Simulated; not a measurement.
# GaAs− (doublet): from Hartree-Fock to the top rungs, aug-cc-pVDZ, part 2 of 2

Gaussian basis; aug-cc-pVDZ, core rule «outside noble gas», up to 28 orbitals frozen. Earlier steps stand in the parts before.

## 6. CISD

in.yaml reads:

```yaml
crystal:
  periodic: [false, false, false]
  atoms:
    - {symbol: Ga, position_ang: [0.000000, 0.000000, 0.000000]}
    - {symbol: As, position_ang: [0.000000, 0.000000, 2.464100]}
basis:
  gaussian: {orbitals: aug-cc-pVDZ}
total_charge: -1
magnetization: {spin_polarized: false, initial_magnetization: 1}
correlation: {active_space: {ras: {orbitals: [4, 1, 39], electrons: 9, max_holes: 2, max_particles: 2}, fixed_orbitals: true}}
```

Started as:

```console
dft run in.yaml --threads 1 --pin off --events-out ev --progress --plain --max-ram 2393MiB
```

Log:

```text
Functional definition: HF
  name "HF"
  cite "Fock, Z. Phys. 61, 126 (1930) doi:10.1007/BF01340294"
  parent pbe
  exchange = exact_x
  correlation = 0
839 factors; integrals over basis functions are off by at most 5.7e-4 eV
mean field evaluation 1: about -113127.6270 eV, gradient 8.4e0 eV
mean field evaluation 2: about -113127.6261 eV, gradient 8.4e0 eV
mean field evaluation 4: about -113128.2721 eV, gradient 1.8e0 eV
mean field evaluation 8: about -113128.2993 eV, gradient 1.6e-3 eV
mean field evaluation 16: about -113128.5873 eV, gradient 1.1e0 eV
mean field evaluation 32: about -113128.2993 eV, gradient 9.6e-5 eV
mean field evaluation 64: about -113128.2993 eV, gradient 2.5e-6 eV
mean field -113128.93724074 eV, -4157.4117620493 hartree, gradient 2.1e-6 eV, S^2 0.750000; 10 other end points of the search recorded, 0 dependent functions left out
reference -113128.93724074 eV, -4157.4117620493 hartree; 33, 32 occupied and 39, 40 virtual orbitals, 839 factors
state -113133.26524229 eV, -4157.5708131729 hartree
Total energy: -113133.26524229 eV, -4157.5708131729 hartree
```

It took 12 s on 1 thread of Arm Neoverse V1, shared host.

From the report: 17,656 determinants.

## 7. CCSDT(Q) on ROHF

Changes to in.yaml since step 6:

```diff
@@ -9,2 +9,2 @@
 magnetization: {spin_polarized: false, initial_magnetization: 1}
-correlation: {active_space: {ras: {orbitals: [4, 1, 39], electrons: 9, max_holes: 2, max_particles: 2}, fixed_orbitals: true}}
+correlation: {method: ccsdt_q, electrons: outside_noble_gas}
```

The command is unchanged.

Log, shortened:

```text
Functional definition: HF
  name "HF"
  cite "Fock, Z. Phys. 61, 126 (1930) doi:10.1007/BF01340294"
  parent pbe
[...]
1292 factors; integrals over basis functions are off by at most 1.9e-7 eV
[...]
mean field -113128.93728946 eV, -4157.4117638397 hartree, gradient 9.1e-7 eV, S^2 0.750000; 17 other end points of the search recorded, 0 dependent functions left out
[...]
determinant -113128.93728946 eV, -4157.4117638397 hartree, with singles and doubles -113133.67137097 eV, -4157.5857381264 hartree
determinant -113128.29933508 eV, -4157.3883194488 hartree, with singles and doubles -113133.45538698 eV, -4157.5778008614 hartree
determinant -113126.11851998 eV, -4157.3081759720 hartree, with singles and doubles -113130.65971843 eV, -4157.4750619368 hartree
determinant -113125.96203954 eV, -4157.3024254218 hartree, with singles and doubles -113130.73701788 eV, -4157.4779026395 hartree
[...]
determinant -113123.49613176 eV, -4157.2118049826 hartree, with singles and doubles -113128.24460422 eV, -4157.3863081266 hartree
determinant -113128.93728946 eV, -4157.4117638397 hartree, with singles and doubles -113133.67195761 eV, -4157.5857596851 hartree
determinant -113128.29933508 eV, -4157.3883194488 hartree, with singles and doubles -113133.45549320 eV, -4157.5778047647 hartree
28 core orbitals not correlated: weight in the atoms' cores, before any rotation towards them, 0.999 or more for the frozen orbitals, at most 0.001 for the correlated occupied ones
reference -113128.93728946 eV, -4157.4117638397 hartree; 5, 4 occupied and 39, 40 virtual orbitals, 1292 factors
second order -4.02027109 eV of doubles, -0.05012970 eV of singles
cycle   1  -4.49081552 eV  change   -4.2e-1 eV  update   1.1e-1
[...]
cycle  24  -5.02615869 eV  change    1.8e-7 eV  update   1.1e-6
perturbative correction -0.02044823 eV, -0.0007514586 hartree
Total energy: -113133.98389637 eV, -4157.5972232231 hartree
```

Run time: 1.7 min. Hardware: 1 thread of Arm Neoverse V1, shared host; peak memory 0.64 GiB.

From the report: correlation -5.0466 eV; T1 0.036; largest double amplitude 0.07.

## 8. CCSDT(Q) on UHF

Changes to in.yaml since step 7:

```diff
@@ -8,3 +8,3 @@
 total_charge: -1
-magnetization: {spin_polarized: false, initial_magnetization: 1}
+magnetization: {spin_polarized: true, initial_magnetization: 1}
 correlation: {method: ccsdt_q, electrons: outside_noble_gas}
```

The command is unchanged.

Log, shortened:

```text
Functional definition: HF
  name "HF"
  cite "Fock, Z. Phys. 61, 126 (1930) doi:10.1007/BF01340294"
  parent pbe
[...]
1292 factors; integrals over basis functions are off by at most 1.9e-7 eV
[...]
mean field -113129.03695613 eV, -4157.4154265226 hartree, gradient 2.0e-6 eV, S^2 0.862138; 42 other end points of the search recorded, 0 dependent functions left out
determinant -113129.03695613 eV, -4157.4154265226 hartree, with singles and doubles -113133.67531275 eV, -4157.5858829842 hartree
determinant -113128.60069304 eV, -4157.3993941496 hartree, with singles and doubles -113133.43367447 eV, -4157.5770029411 hartree
determinant -113128.44374296 eV, -4157.3936263406 hartree, with singles and doubles -113133.42937613 eV, -4157.5768449800 hartree
determinant -113128.44360170 eV, -4157.3936211493 hartree, with singles and doubles -113133.43872193 eV, -4157.5771884320 hartree
[...]
determinant -113128.60069304 eV, -4157.3993941496 hartree, with singles and doubles -113133.45257044 eV, -4157.5776973554 hartree
determinant -113128.44374296 eV, -4157.3936263406 hartree, with singles and doubles -113133.44664701 eV, -4157.5774796732 hartree
determinant -113128.44360170 eV, -4157.3936211493 hartree, with singles and doubles -113133.45190698 eV, -4157.5776729736 hartree
28 core orbitals not correlated: weight in the atoms' cores, before any rotation towards them, 0.999 or more for the frozen orbitals, at most 0.001 for the correlated occupied ones
reference -113129.03695613 eV, -4157.4154265226 hartree; 5, 4 occupied and 39, 40 virtual orbitals, 1292 factors
second order -3.92422786 eV of doubles, -0.00000000 eV of singles
cycle   1  -4.37066366 eV  change   -4.5e-1 eV  update   1.1e-1
[...]
cycle  24  -4.92839910 eV  change    9.9e-8 eV  update   9.7e-7
perturbative correction -0.02399456 eV, -0.0008817838 hartree
Total energy: -113133.98934980 eV, -4157.5974236328 hartree
```

Run time: 4.1 min. Hardware: 1 thread of Arm Neoverse V1, shared host; peak memory 0.52 GiB.

From the report: ⟨S²⟩ of the determinant 0.862 (pure doublet: 0.75); correlation -4.9524 eV; T1 0.044; largest double amplitude 0.07.

## 9. CASSCF and MRCISD+Q, 9 electrons in 8 orbitals

in.yaml reads:

```yaml
crystal:
  periodic: [false, false, false]
  atoms:
    - {symbol: Ga, position_ang: [0.000000, 0.000000, 0.000000]}
    - {symbol: As, position_ang: [0.000000, 0.000000, 2.464100]}
basis:
  gaussian: {orbitals: aug-cc-pVDZ}
total_charge: -1
magnetization: {spin_polarized: false, initial_magnetization: 1}
correlation: {method: fic_mrcisd_q, electrons: outside_noble_gas, active_space: {window: {electrons: 9, orbitals: 8}, shells: [{species: As, l: s, shell: 4}, {species: As, l: p, shell: 4}, {species: Ga, l: s, shell: 4}, {species: Ga, l: p, shell: 4}]}}
```

Same command.

Log, shortened:

```text
Functional definition: HF
  name "HF"
  cite "Fock, Z. Phys. 61, 126 (1930) doi:10.1007/BF01340294"
  parent pbe
[...]
1292 factors; integrals over basis functions are off by at most 1.9e-7 eV
[...]
mean field -113128.93728946 eV, -4157.4117638397 hartree, gradient 9.1e-7 eV, S^2 0.750000; 12 other end points of the search recorded, 0 dependent functions left out
reference -113128.93728946 eV, -4157.4117638397 hartree; 33, 32 occupied and 39, 40 virtual orbitals, 1292 factors
state -113130.29954735 eV, -4157.4618258939 hartree
contracted CI cycle   1: correlation 0.00000000 eV, 0.0000000000 hartree, residual 1.16e1 eV
contracted CI cycle   2: correlation -3.16083648 eV, -0.1161585982 hartree, residual 2.53e0 eV
contracted CI cycle   3: correlation -3.31833783 eV, -0.1219466661 hartree, residual 5.55e-1 eV
contracted CI cycle   4: correlation -3.32655760 eV, -0.1222487370 hartree, residual 1.58e-1 eV
contracted CI cycle   5: correlation -3.32722408 eV, -0.1222732296 hartree, residual 4.78e-2 eV
contracted CI cycle   6: correlation -3.32728362 eV, -0.1222754176 hartree, residual 1.40e-2 eV
contracted CI cycle   7: correlation -3.32728895 eV, -0.1222756135 hartree, residual 4.13e-3 eV
contracted CI cycle   8: correlation -3.32728942 eV, -0.1222756310 hartree, residual 1.21e-3 eV
contracted CI cycle   9: correlation -3.32728947 eV, -0.1222756326 hartree, residual 3.80e-4 eV
state -113130.29954735 eV, -4157.4618258939 hartree; corrected -113133.95344953 eV, -4157.5961043225 hartree
Total energy: -113133.95344953 eV, -4157.5961043225 hartree
Checks for a lower state left out: starts, orbital_swaps
```

Run time: 21 s. Hardware: 1 thread of Arm Neoverse V1, shared host; peak memory 0.29 GiB.

From the report: 980 determinants; active occupations 1.99, 1.97, 1.94, 1.93, 1.00, 0.08, 0.06, 0.04.

## 10. CASSCF and NEVPT2, 9 electrons in 8 orbitals

in.yaml reads:

```yaml
crystal:
  periodic: [false, false, false]
  atoms:
    - {symbol: Ga, position_ang: [0.000000, 0.000000, 0.000000]}
    - {symbol: As, position_ang: [0.000000, 0.000000, 2.464100]}
basis:
  gaussian: {orbitals: aug-cc-pVDZ}
total_charge: -1
magnetization: {spin_polarized: false, initial_magnetization: 1}
correlation: {method: sc_nevpt2, electrons: outside_noble_gas, active_space: {window: {electrons: 9, orbitals: 8}, shells: [{species: As, l: s, shell: 4}, {species: As, l: p, shell: 4}, {species: Ga, l: s, shell: 4}, {species: Ga, l: p, shell: 4}]}}
```

Launched as before.

Log, shortened:

```text
Functional definition: HF
  name "HF"
  cite "Fock, Z. Phys. 61, 126 (1930) doi:10.1007/BF01340294"
  parent pbe
[...]
1292 factors; integrals over basis functions are off by at most 1.9e-7 eV
[...]
mean field -113128.93728946 eV, -4157.4117638397 hartree, gradient 9.1e-7 eV, S^2 0.750000; 12 other end points of the search recorded, 0 dependent functions left out
reference -113128.93728946 eV, -4157.4117638397 hartree; 33, 32 occupied and 39, 40 virtual orbitals, 1292 factors
state -113130.29954735 eV, -4157.4618258939 hartree
state -113130.29954735 eV, -4157.4618258939 hartree; corrected -113133.07952928 eV, -4157.5639883456 hartree
Total energy: -113133.07952928 eV, -4157.5639883456 hartree
Checks for a lower state left out: starts, orbital_swaps
```

Wall time 20 s (1 thread of Arm Neoverse V1, shared host); peak memory 0.29 GiB.

From the report: 980 determinants; active occupations 1.99, 1.97, 1.94, 1.93, 1.00, 0.08, 0.06, 0.04.

## 11. Natural occupations

Natural occupations of the CASSCF valence state about the gap (report; correlated orbitals 1 to 8): 1.994, 1.969, 1.940, 1.932, 0.995, 0.075, 0.056, 0.039. The count of effectively unpaired electrons, Σ n²(2 − n)², is 1.07; a single determinant of this spin has 1.

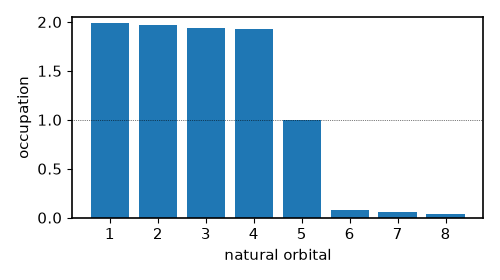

Natural occupations of the CASSCF valence state.

## 12. Misses and costs

No level here is safe as a reference; RCCSDT(Q) serves as a yardstick only. Rows without a time come out of other runs: HF, MP2 and CCSD of CCSD(T), CCSDT of CCSDT(Q), CASSCF and MRCISD of the multireference runs.

Differences are taken before rounding.

| method | energy from the lowest RHF (kJ/mol) | from RCCSDT(Q) (kJ/mol) | time |
| --- | --- | --- | --- |
| RHF | 0.0 | +486.9 |  |
| RMP2 | -392.7 | +94.2 |  |
| CISD | -417.6 | +69.3 | 12 s |
| RCCSD | -456.8 | +30.1 |  |
| RCCSD(T) | -481.3 | +5.7 | 50 s |
| BCCD(T) | -481.1 | +5.8 | 46 s |
| RCCSDT | -485.0 | +2.0 |  |
| RCCSDT(Q) | -486.9 | 0 | 1.7 min |
| CASSCF valence | -131.4 | +355.5 |  |
| NEVPT2 valence | -399.7 | +87.3 | 20 s |
| MRCISD valence | -452.5 | +34.5 |  |
| MRCISD+Q valence | -484.0 | +2.9 | 21 s |

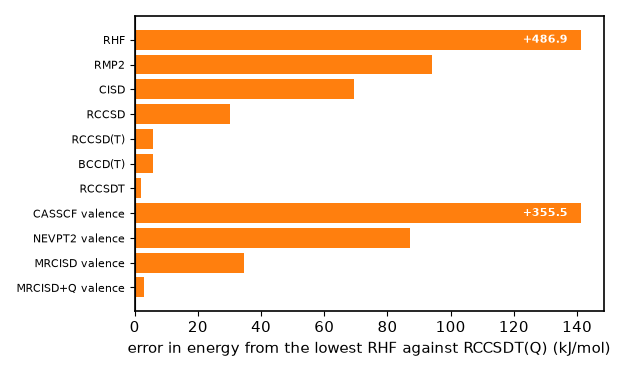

Error of each method against RCCSDT(Q). Bars with a number in them are cut short.

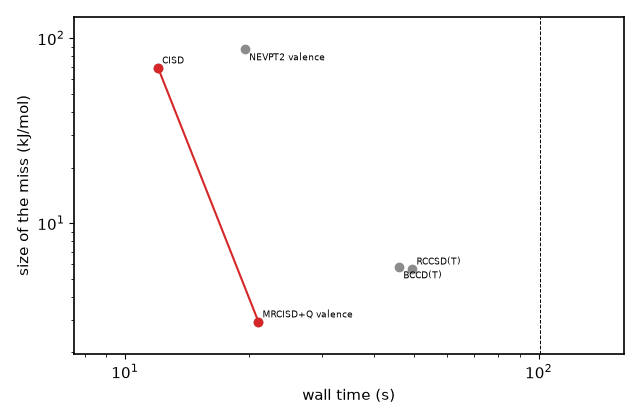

Miss against cost. Red marks the levels that no quicker level drawn beats (of those quicker than the yardstick), and the dashed line is the time of RCCSDT(Q). Times are from a shared host.

Not comparable, so not listed: CCSDT(Q) on UHF (they don't share determinant, frozen orbitals or solution with the rows shown, or repeat one).

## 13. What came out

What follows sums up all 2 parts.

| quantity | value |
| --- | --- |
| RCCSDT(Q) below the RHF energy | -5.0467 eV |
| RMP2 from RCCSDT(Q) | +94.2 kJ/mol |
| RCCSD from RCCSDT(Q) | +30.1 kJ/mol |
| RCCSD(T) from RCCSDT(Q) | +5.7 kJ/mol |
| NEVPT2 valence from RCCSDT(Q) | +87.3 kJ/mol |
| MRCISD+Q valence from RCCSDT(Q) | +2.9 kJ/mol |
| T1 diagnostic | 0.033 |
| effectively unpaired electrons | 1.07 |

**Reading.** RCCSD(T) misses by +5.7 kJ/mol, 1.2 % of the correlation energy. One determinant dominates. Warnings: spin contamination.
